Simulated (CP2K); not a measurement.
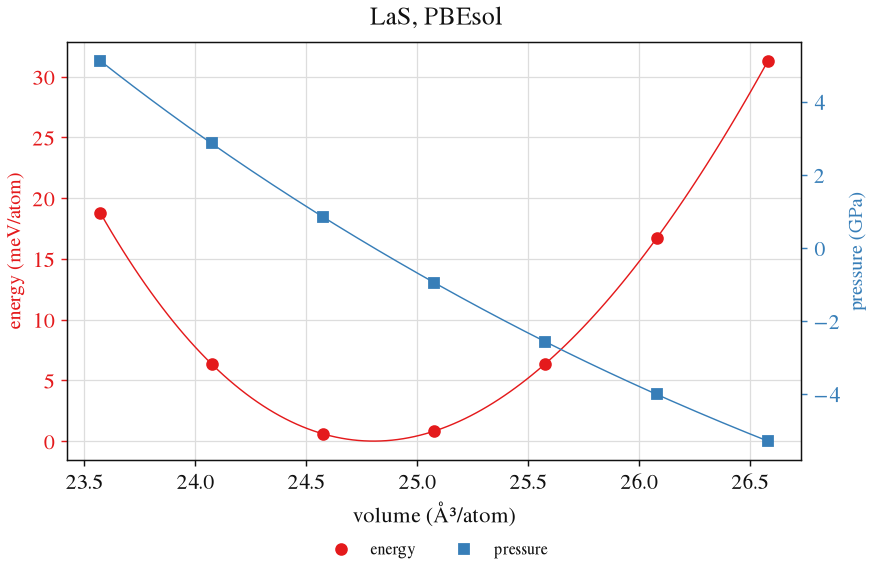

**Figure.** Energy and pressure against volume for LaS, space group Fm-3m (No. 225).

A third-order Birch–Murnaghan fit gives V0 = 24.80 Å³/atom, B0 = 89.5 GPa and B′ = 4.5. The energy is 18.79 meV/atom at volume 23.57 Å³/atom and 31.30 meV/atom at 26.58 Å³/atom; the lowest computed point is at volume 24.57 Å³/atom (0.60 meV/atom). The pressure falls from 5.12 GPa at volume 23.57 Å³/atom to −5.29 GPa at 26.58 Å³/atom, and changes sign near 24.81 Å³/atom.

Calculation (CP2K 2026.2): DFT in Gaussian orbitals with a plane-wave density, no spin polarisation; energies at scaled volumes of the given cell, shape and fractions fixed, counted from the fit's minimum, third-order Birch-Murnaghan fit. Level: PBEsol.

k mesh 8×8×8; occupations Fermi–Dirac; smearing width 0.05 eV; potentials GTH PBE with UZH TZVP basis; density cutoff 6123 eV; program settings ngrids 4, basis sets La TZVP-MOLOPT-SR-GTH-q11, basis sets S TZVP-MOLOPT-PBE-GTH-q6, cutoff ry 450 Ry, rel cutoff ry 60 Ry.

Cell as given: a = 4.139 Å, b = 4.139 Å, c = 4.139 Å, α = 60.00°, β = 60.00°, γ = 60.00°; 2 atoms.

Cost: the PBEsol equation of state behind this (2 atoms in its input) needed 10 min (wall time) on one thread of Arm Neoverse V2. The host was shared with other jobs, which can slow a run.
